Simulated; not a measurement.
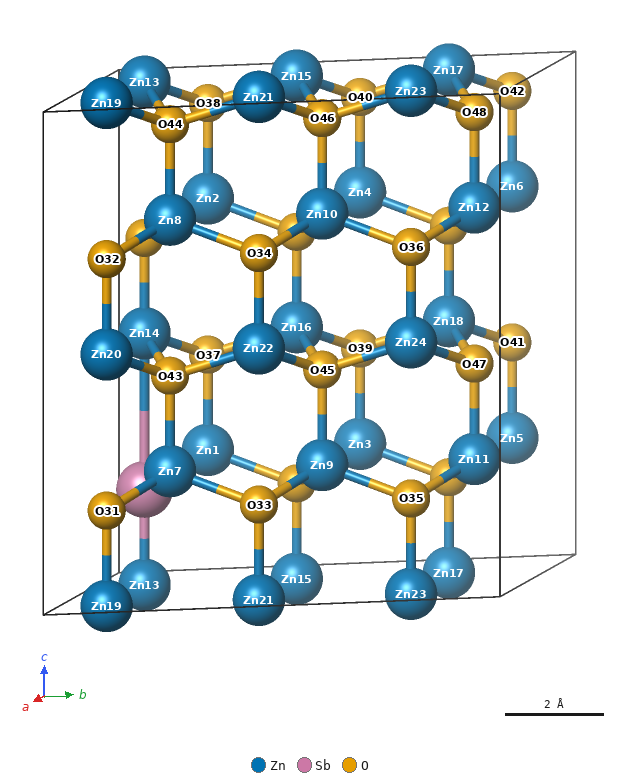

**Figure 1.** The structure (ball-and-stick view of the cell of the calculation, seen slightly off an axis; atoms are numbered from 1 in the order of the input). An atom can appear more than once, as a periodic image.

**Field-gradient calculation of Zn24SbO23 (part 1 of 4)**

Zn24SbO23 (defect cell, 48 atoms in the cell), computed with DFT, PBE, plane-wave PAW, default files, scalar-relativistic, spin-polarised.

The structure derives from an entry of the Crystallography Open Database. It belongs to a series of runs on one base structure; here: Sb on a O site, charge +0, host positions. Figures and captions count atoms from 1; the log counts them from 0 in places.

Input:
```yaml
crystal:
  lattice:
    - [6.498616, 0.0, 0.0]
    - [-4.873962, 8.4419498181, 0.0]
    - [0.0, 0.0, 10.411418]
  atoms:
    - { symbol: Zn, position: [0.1666666666, 0.2222222222, 0.25] }
    - { symbol: Zn, position: [0.1666666666, 0.2222222222, 0.75] }
    - { symbol: Zn, position: [0.1666666666, 0.5555555556, 0.25] }
    - { symbol: Zn, position: [0.1666666666, 0.5555555556, 0.75] }
    - { symbol: Zn, position: [0.1666666666, 0.8888888889, 0.25] }
    - { symbol: Zn, position: [0.1666666666, 0.8888888889, 0.75] }
    - { symbol: Zn, position: [0.6666666666, 0.2222222222, 0.25] }
    - { symbol: Zn, position: [0.6666666666, 0.2222222222, 0.75] }
    - { symbol: Zn, position: [0.6666666666, 0.5555555556, 0.25] }
    - { symbol: Zn, position: [0.6666666666, 0.5555555556, 0.75] }
    - { symbol: Zn, position: [0.6666666666, 0.8888888889, 0.25] }
    - { symbol: Zn, position: [0.6666666666, 0.8888888889, 0.75] }
    - { symbol: Zn, position: [0.3333333334, 0.1111111111, 0.0] }
    - { symbol: Zn, position: [0.3333333334, 0.1111111111, 0.5] }
    - { symbol: Zn, position: [0.3333333334, 0.4444444444, 0.0] }
    - { symbol: Zn, position: [0.3333333334, 0.4444444444, 0.5] }
    - { symbol: Zn, position: [0.3333333334, 0.7777777778, 0.0] }
    - { symbol: Zn, position: [0.3333333334, 0.7777777778, 0.5] }
    - { symbol: Zn, position: [0.8333333334, 0.1111111111, 0.0] }
    - { symbol: Zn, position: [0.8333333334, 0.1111111111, 0.5] }
    - { symbol: Zn, position: [0.8333333334, 0.4444444444, 0.0] }
    - { symbol: Zn, position: [0.8333333334, 0.4444444444, 0.5] }
    - { symbol: Zn, position: [0.8333333334, 0.7777777778, 0.0] }
    - { symbol: Zn, position: [0.8333333334, 0.7777777778, 0.5] }
    - { symbol: Sb, position: [0.3333333334, 0.1111111111, 0.189505], spin: 1.0 }
    - { symbol: O, position: [0.3333333334, 0.1111111111, 0.689505] }
    - { symbol: O, position: [0.3333333334, 0.4444444444, 0.189505] }
    - { symbol: O, position: [0.3333333334, 0.4444444444, 0.689505] }
    - { symbol: O, position: [0.3333333334, 0.7777777778, 0.189505] }
    - { symbol: O, position: [0.3333333334, 0.7777777778, 0.689505] }
    - { symbol: O, position: [0.8333333334, 0.1111111111, 0.189505] }
    - { symbol: O, position: [0.8333333334, 0.1111111111, 0.689505] }
    - { symbol: O, position: [0.8333333334, 0.4444444444, 0.189505] }
    - { symbol: O, position: [0.8333333334, 0.4444444444, 0.689505] }
    - { symbol: O, position: [0.8333333334, 0.7777777778, 0.189505] }
    - { symbol: O, position: [0.8333333334, 0.7777777778, 0.689505] }
    - { symbol: O, position: [0.1666666666, 0.2222222222, 0.439505] }
    - { symbol: O, position: [0.1666666666, 0.2222222222, 0.939505] }
    - { symbol: O, position: [0.1666666666, 0.5555555556, 0.439505] }
    - { symbol: O, position: [0.1666666666, 0.5555555556, 0.939505] }
    - { symbol: O, position: [0.1666666666, 0.8888888889, 0.439505] }
    - { symbol: O, position: [0.1666666666, 0.8888888889, 0.939505] }
    - { symbol: O, position: [0.6666666666, 0.2222222222, 0.439505] }
    - { symbol: O, position: [0.6666666666, 0.2222222222, 0.939505] }
    - { symbol: O, position: [0.6666666666, 0.5555555556, 0.439505] }
    - { symbol: O, position: [0.6666666666, 0.5555555556, 0.939505] }
    - { symbol: O, position: [0.6666666666, 0.8888888889, 0.439505] }
    - { symbol: O, position: [0.6666666666, 0.8888888889, 0.939505] }
magnetization:
  spin_polarized: true
kpoints:
  mp_grid: { grid: [3, 2, 2] }
scf:
  occupations: { method: fermi_dirac, width: 0.01 }
hamiltonian:
  xc: pbe
  pseudopotentials: { kind: paw }
output:
  forces: true
  stress: true
  populations: true
  efg:
    quadrupole_moments_barn: { Zn: 0.122, Sb: -0.543, O: -0.02558 }
    contact_densities: true
  write_density: true
  write_potential: true
  elf: true
  volumetric_format: npy
```

Run on 4 threads of Intel Xeon (Granite Rapids), 16 GiB of memory available, shared host.

Command:
```bash
dft run input.yaml --threads 4 --pin off --max-ram 10240MiB --backend cpu --events-out ev --progress --plain --runs-dir out
```

Output:
```
Sb: output.efg is read without spin–orbit coupling, which moves field gradients at and beside such atoms by some per cent and up to a factor of two; PAW files take it under magnetization.noncollinear and magnetization.spin_orbit
Engine: dft, x86_64-unknown-linux-gnu
Pseudopotentials: kind: paw
Pseudopotential: Zn, paw, valence charge 12, recommended cutoff 420 eV (normal), Zn.paw
Pseudopotential: Sb, paw, valence charge 15, recommended cutoff 420 eV (normal), Sb.paw
Pseudopotential: O, paw, valence charge 6, recommended cutoff 420 eV (normal), O.paw
Functional definition: PBE
  parameter kappa = 0.804
  parameter beta = 0.06672455060314922
  exchange = pbe_x(kappa = kappa, mu = beta*pi^2/3)
  correlation = pbe_c(beta = beta)
Crystal: 48 atoms, lattice volume = 571.181 Å³
Basis set: ecut = 420 eV, 11187 PW (Γ), exchange–correlation on 90×144×144 points (8 copies of the dense FFT grid, shifted against one another)
Bands: 269, of which v1, the nominal top of the filled ones, is band 221 counted from 1 (220 counted from 0)
Symmetry: 1 space group operations
Space group: P1 (ITA 1), of the structure as read, at distance tolerance 8.3e-5 Å
Magnetic group: BNS 1.1 (UNI 1), of the structure as read, at distance tolerance 8.3e-5 Å
k-points: 8 of 12 (time reversal used)
Non-local potential: Zn, projectors of the file, l = 0: 2, l = 1: 2, l = 2: 3, l = 3: 1
Non-local potential: Sb, projectors of the file, l = 0: 2, l = 1: 2, l = 2: 2, l = 3: 2
Non-local potential: O, projectors of the file, l = 0: 2, l = 1: 2, l = 2: 1
PAW form: soft (Blöchl's): semilocal exchange-correlation on the pseudo side does not see the compensation charge
PAW one-centre angular grid: Zn, 590 points (default); XC on 64 Gauss nodes
PAW one-centre angular grid: Sb, 590 points (default); XC on 64 Gauss nodes
PAW one-centre angular grid: O, 110 points (default); XC on 64 Gauss nodes
Initial density: superposition of atomic densities (chi_scale 0.1, normalization cell, long waves kept (reshape's long-wave potential 0.74 eV rms))
Starting moments: Σ|m| = 1 μB on 1 of 48 sites
Initial wavefunctions: pseudopotential atomic-orbital guess
Functional: x = pbe(κ = 0.804, μ = 0.2195149727645171), c = pbe(β = 0.06672455060314922)
SCF iter   1: F=—  HF=-99204.097838 eV  |F-HF|=—  |Δ(HF+E_count)|=         —  Δρ=5.21e-2 (↑4.92e-2 ↓5.21e-2)  dr2=5.70e1  dr2_m=7.85e-1  M=0.000 μB ∫|m|=0.071 μB  β_m=0.30  ethr=3.10e-3  ⟨swp⟩=7.1  Hψ=19651  notcnv=0  defer=117
preconditioner: auto → Resta (q_TF=auto, 2.613 Å⁻¹)  ε∞=6.5  [insulator: Δε(μ)=0.063 eV  Ē_g=13.767 eV  σ=0.010 eV  W_gap=0.90  n_scr=172 (ndim 8)  ℏωp=32.3 eV  f_vac=0.000  D(μ)=3.33/eV (n_scr^D=10)  ε∞_Penn≈6.5]
spin=Collinear: Resta preconditioning applied to the charge; magnetization (m = ρ↑ − ρ↓) channel mixes plain (no charge-response kernel on spin).
SCF iter   2: F=—  HF=-99193.808561 eV  |F-HF|=—  |Δ(HF+E_count)|=    1.03e1  Δρ=2.90e-2 (↑2.65e-2 ↓2.90e-2)  dr2=2.44e1  dr2_m=3.85e-1  M=0.009 μB ∫|m|=0.051 μB  β_m=0.30  ethr=3.10e-3  ⟨swp⟩=2.5  Hψ=8144  notcnv=0  defer=670
SCF iter   3: F=—  HF=-99188.284509 eV  |F-HF|=—  |Δ(HF+E_count)|=    5.52e0  Δρ=1.08e-2 (↑1.03e-2 ↓1.08e-2)  dr2=2.72e0  dr2_m=1.90e-1  M=0.006 μB ∫|m|=0.042 μB  β_m=0.30  ethr=3.10e-3  ⟨swp⟩=2.2  Hψ=8150  notcnv=0  defer=674
SCF iter   4: F=—  HF=-99187.474179 eV  |F-HF|=—  |Δ(HF+E_count)|=   8.10e-1  Δρ=6.04e-3 (↑6.04e-3 ↓5.90e-3)  dr2=5.50e-1  dr2_m=9.40e-2  M=0.039 μB ∫|m|=0.045 μB  β_m=0.30  ethr=6.17e-4  ⟨swp⟩=2.4  Hψ=8130  notcnv=0  defer=676
SCF iter   5: F=—  HF=-99187.459947 eV  |F-HF|=—  |Δ(HF+E_count)|=   1.42e-2  Δρ=4.42e-3 (↑4.42e-3 ↓4.17e-3)  dr2=1.60e-1  dr2_m=4.62e-2  M=0.073 μB ∫|m|=0.076 μB  β_m=0.30  ethr=1.25e-4  ⟨swp⟩=3.0  Hψ=6867  notcnv=0  defer=676
SCF iter   6: F=—  HF=-99187.554325 eV  |F-HF|=—  |Δ(HF+E_count)|=   9.44e-2  Δρ=2.71e-3 (↑2.32e-3 ↓2.71e-3)  dr2=3.28e-2  dr2_m=2.32e-2  M=0.060 μB ∫|m|=0.063 μB  β_m=0.30  ethr=3.63e-5  ⟨swp⟩=2.1  Hψ=8592  notcnv=0  defer=674
Mixer restart at iter 6: flushing history
spin-set hold released at iteration 6 (site moments contracting): the magnetisation degrees of freedom join the quasi-Newton model from the next iteration; the mixer history was flushed
SCF iter   7: F=—  HF=-99187.555234 eV  |F-HF|=—  |Δ(HF+E_count)|=   9.09e-4  Δρ=1.90e-3 (↑1.69e-3 ↓1.90e-3)  dr2=1.63e-2  dr2_m=1.15e-2  M=0.075 μB ∫|m|=0.077 μB  β_m=0.59  ethr=7.43e-6  ⟨swp⟩=2.0  Hψ=6531  notcnv=0  defer=674
SCF iter   8: F=—  HF=-99187.564012 eV  |F-HF|=—  |Δ(HF+E_count)|=   8.78e-3  Δρ=5.97e-4 (↑5.97e-4 ↓5.91e-4)  dr2=7.37e-3  dr2_m=3.96e-4  M=0.040 μB ∫|m|=0.047 μB  β_m=0.54  ethr=3.70e-6  ⟨swp⟩=2.0  Hψ=7260  notcnv=0  defer=674
SCF iter   9: F=—  HF=-99187.564645 eV  |F-HF|=—  |Δ(HF+E_count)|=   6.32e-4  Δρ=1.88e-4 (↑1.79e-4 ↓1.88e-4)  dr2=1.03e-3  dr2_m=6.58e-6  M=0.056 μB ∫|m|=0.060 μB  β_m=0.71  ethr=1.67e-6  ⟨swp⟩=2.0  Hψ=7174  notcnv=0  defer=674
SCF iter  10: F=—  HF=-99187.565467 eV  |F-HF|=—  |Δ(HF+E_count)|=   8.23e-4  Δρ=1.53e-4 (↑1.43e-4 ↓1.53e-4)  dr2=5.73e-4  dr2_m=1.40e-5  M=0.041 μB ∫|m|=0.046 μB  β_m=0.78  ethr=2.35e-7  ⟨swp⟩=2.0  Hψ=7113  notcnv=0  defer=674
SCF iter  11: F=—  HF=-99187.565742 eV  |F-HF|=—  |Δ(HF+E_count)|=   2.75e-4  Δρ=5.67e-5 (↑4.91e-5 ↓5.67e-5)  dr2=5.02e-5  dr2_m=2.56e-6  M=0.034 μB ∫|m|=0.038 μB  β_m=0.72  ethr=1.30e-7  ⟨swp⟩=2.0  Hψ=7141  notcnv=0  defer=674
SCF iter  12: F=—  HF=-99187.564714 eV  |F-HF|=—  |Δ(HF+E_count)|=   1.03e-3  Δρ=3.85e-5 (↑3.85e-5 ↓3.21e-5)  dr2=9.43e-6  dr2_m=2.79e-6  M=0.029 μB ∫|m|=0.033 μB  β_m=0.74  ethr=1.14e-8  ⟨swp⟩=2.0  Hψ=7201  notcnv=0  defer=674
SCF iter  13: F=—  HF=-99187.564719 eV  |F-HF|=—  |Δ(HF+E_count)|=   4.56e-6  Δρ=2.29e-5 (↑2.29e-5 ↓1.96e-5)  dr2=1.51e-6  dr2_m=1.97e-6  M=0.026 μB ∫|m|=0.029 μB  β_m=0.87  ethr=2.14e-9  ⟨swp⟩=2.0  Hψ=7104  notcnv=0  defer=674
SCF iter  14: F=—  HF=-99187.564723 eV  |F-HF|=—  |Δ(HF+E_count)|=   4.28e-6  Δρ=1.86e-5 (↑1.55e-5 ↓1.86e-5)  dr2=1.67e-6  dr2_m=1.10e-6  M=0.020 μB ∫|m|=0.022 μB  β_m=0.93  ethr=3.43e-10  ⟨swp⟩=3.0  Hψ=7174  notcnv=0  defer=674
SCF iter  15: F=—  HF=-99187.564725 eV  |F-HF|=—  |Δ(HF+E_count)|=   1.88e-6  Δρ=1.57e-5 (↑1.57e-5 ↓1.28e-5)  dr2=1.39e-6  dr2_m=6.38e-7  M=0.016 μB ∫|m|=0.018 μB  β_m=0.97  ethr=3.43e-10  ⟨swp⟩=2.0  Hψ=7158  notcnv=0  defer=674
SCF iter  16: F=—  HF=-99187.564726 eV  |F-HF|=—  |Δ(HF+E_count)|=   1.26e-6  Δρ=1.08e-5 (↑8.98e-6 ↓1.08e-5)  dr2=6.43e-7  dr2_m=3.16e-7  M=0.012 μB ∫|m|=0.013 μB  β_m=0.98  ethr=3.14e-10  ⟨swp⟩=2.9  Hψ=7172  notcnv=0  defer=674
SCF iter  17: F=—  HF=-99187.564728 eV  |F-HF|=—  |Δ(HF+E_count)|=   1.20e-6  Δρ=8.89e-6 (↑8.25e-6 ↓8.89e-6)  dr2=1.14e-6  dr2_m=8.65e-8  M=0.006 μB ∫|m|=0.007 μB  β_m=0.79  ethr=1.46e-10  ⟨swp⟩=3.1  Hψ=8333  notcnv=0  defer=674
SCF iter  18: F=—  HF=-99187.564728 eV  |F-HF|=—  |Δ(HF+E_count)|=   1.14e-7  Δρ=2.07e-6 (↑2.07e-6 ↓1.74e-6)  dr2=7.72e-8  dr2_m=6.87e-9  M=0.002 μB ∫|m|=0.002 μB  β_m=0.85  ethr=2.27e-11  ⟨swp⟩=15.1  Hψ=41237  notcnv=0
SCF iter  19: F=—  HF=-99187.564728 eV  |F-HF|=—  |Δ(HF+E_count)|=   5.59e-8  Δρ=1.32e-6 (↑1.32e-6 ↓1.18e-6)  dr2=2.81e-8  dr2_m=8.53e-10  M=0.001 μB ∫|m|=0.001 μB  β_m=0.81  ethr=1.75e-11  ⟨swp⟩=7.8  Hψ=26217  notcnv=0
SCF iter  20: F=-99187.564728 eV  HF=-99187.564728 eV  |F-HF|=1.52e-8  |Δ(HF+E_count)|=   8.73e-9  Δρ=8.66e-7 (↑7.40e-7 ↓8.66e-7)  dr2=1.32e-8  dr2_m=1.48e-10  M=0.000 μB ∫|m|=0.000 μB  ethr=6.37e-12  ⟨swp⟩=7.8  Hψ=25868  notcnv=0
SCF 1 converged in 20 iterations: F = -99187.564728 eV  dr2 = 1.32e-8
  greatest PAW one-centre occupation: 0.999 electrons in one spin orbital (limit 2), on the Sb atom at site 24 (counted from 0), in its partial waves of l = 2
```

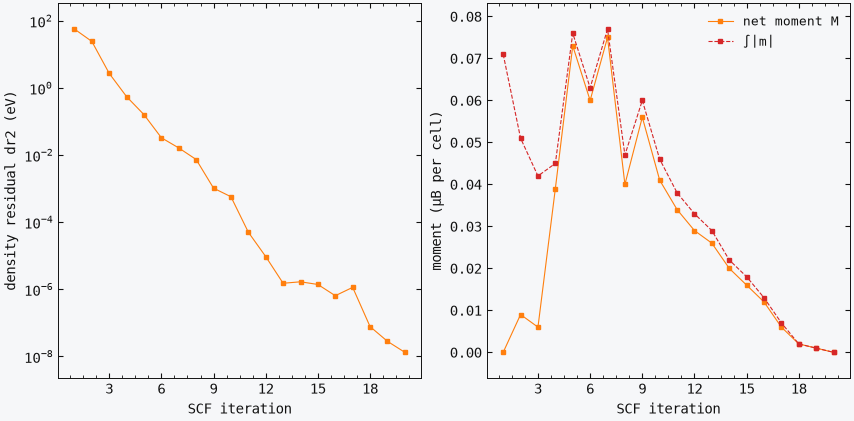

**Figure 2.** Convergence of the self-consistent field: density residual dr2 and magnetic moment against the SCF iteration. The residual falls almost steadily, with no more than small rises. The net moment stays at 0.0 μB per cell, and ∫|m| falls to zero.

```
WARN: the starting moments were not kept: the SCF closed with an absolute magnetisation of 1.5e-4 μB, where they sum to 1 μB in size (1 site). That is at most 0.1 of that sum. Measured as dr2_m measures the in/out step, that magnetisation stands 1.7e-9 eV from none, at or under the dr2_threshold of 1.0e-7 eV: it is no larger than a step whose dr2_m would equal this threshold. The system may hold no moment; this SCF shows only that its start led to no more than that. To try another start: raise the starting moments (crystal.atoms[].spin, magnetization.per_species, magnetization.initial_magnetization, or on a non-collinear deck that types none of these the spinor_matrix: blocks that start its atoms; where the total moment is fixed, keep their sum and leave initial_magnetization as it is; typed ones take the place of any that the run laid by itself, positive ones on a crystal's lanthanoids without a Hubbard term where scf.initial_density.shell_occupations: [] is typed) or, if the notice of its spin-set hold's release reads "site moments contracting" or "site moments show no strong build", lengthen the hold (scf.mixing.spin_hold: { on: { confirm: 4 } }). Each may lead to a state that holds a moment. A second SCF, from the converged charge density, with the starting moments and any scf.initial_density.shell_occupations laid on it anew, would have followed, and was not run: the deck does not ask for one (magnetization.retry_lost_moments is false, the default). To let it run, set magnetization.retry_lost_moments: true and run the deck again, where that key's refused combinations let it; where memory then withholds it, that run's warning says so.
SCF converged after 20 iterations
Magnetization: 0.0001 μB (220.5001 up, 220.4999 down)
Absolute magnetization: 0.0002 μB (∫|ρ↑−ρ↓|, with the PAW one-centre terms)
Spin contamination: 0.0000 ħ² per cell (⟨S²⟩ above its minimum at these occupations)
Per-site moments (μB) at R_I (Å): [(3.353378109887031e-6, 0.8138690043371248), (6.121902936997792e-7, 0.8138690043371254), (5.701583742466719e-7, 0.8138690043371248), (7.891493749584636e-8, 0.8138690043371254), (4.5804749226753545e-6, 0.8138690043371248), (6.269317750126894e-7, 0.8138690043371254), (3.4203234009388702e-6, 0.8138690043371248), (6.845787450282449e-7, 0.8138690043371254), (3.4793518337623613e-7, 0.8138690043371248), (1.1092414730209077e-7, 0.8138690043371254), (1.7125544871603696e-7, 0.8138690043371248), (1.495018669736164e-7, 0.8138690043371254), (7.831738065741079e-6, 0.8138690043371251), (-6.548019388675302e-8, 0.8138690043371254), (7.187902162527845e-8, 0.8138690043371251), (4.0197776769965044e-7, 0.8138690043371254), (1.2210960670738302e-7, 0.8138690043371251), (5.07587312943463e-7, 0.8138690043371254), (6.805078174050183e-8, 0.8138690043371251), (7.030296931057289e-7, 0.8138690043371254), (8.035105973340921e-8, 0.8138690043371251), (3.553834644158523e-7, 0.8138690043371254), (1.254334712933064e-7, 0.8138690043371251), (4.825273492776117e-7, 0.8138690043371254), (7.478661844302583e-6, 0.8138690043371251), (7.830837780976775e-7, 0.8138690043371254), (1.7211779016819781e-6, 0.8138690043371251), (9.341799394578972e-7, 0.8138690043371254), (1.832249521680357e-6, 0.8138690043371251), (1.0618099833976195e-6, 0.8138690043371254), (-3.464051574538291e-7, 0.8138690043371251), (1.7085658175538279e-6, 0.8138690043371254), (1.6080812075136577e-6, 0.8138690043371251), (9.78701923112764e-7, 0.8138690043371254), (1.8829699311547545e-6, 0.8138690043371251), (1.081933346749261e-6, 0.8138690043371254), (7.086956644458928e-6, 0.8138690043371248), (7.513499257126548e-6, 0.8138690043371254), (1.728006913407644e-7, 0.8138690043371248), (1.5305446302738008e-7, 0.8138690043371254), (8.175324065110084e-6, 0.8138690043371248), (8.039076392621311e-6, 0.8138690043371254), (6.549265691480779e-6, 0.8138690043371248), (8.360190339079484e-6, 0.8138690043371254), (2.4522921392945686e-7, 0.8138690043371248), (2.3486694946701358e-7, 0.8138690043371254), (3.7068164243974034e-7, 0.8138690043371248), (2.1921823442809527e-7, 0.8138690043371254)]
Free energy (F): -99187.564728 eV
Harris-Foulkes:  -99187.564728 eV  (|F-HF|=1.52e-8)
Internal energy: -99187.561166 eV  (E = F + TS)
E sigma→0 (E₀):  -99187.562947 eV
Entropy (-TS):   -0.003562 eV (-0.074 meV/atom)
Fermi energy:    8.406105 eV
--- Per-component energies (eV) ---
  E_band       = 780.601169
  E_kinetic    = 7408.507362
  E_local      = -49220.921722  (includes V_loc(G=0)·N_el)
  E_nonlocal   = 16328.298447
  E_hartree    = 20373.676567
  E_xc         = -5123.437051
  E_vxc        = -3505.661217  (∫ρ·V_xc dr)
  E_paw        = -52164.064508  (= ΣΔE_a)
  E_vpaw       = -10977.015146  (= ΣTr[D̂ρ^β])
  E_aug_tail   = 0.048370  (compensation charges beyond the density's cutoff)
  E_ewald      = -36789.668630
  E_smearing   = -0.003562  (= −TS)
  E_closure    = -0.000000  (closes the sum)
  Σ components = -99187.564728   (vs F -99187.564728, Δ=0.00e0)
```

The run behind this (48 atoms in its input) took 1.8 min of wall time on 4 threads of Intel Xeon 6975P-C (Granite Rapids). The machine was shared with other jobs. The program was a development build.
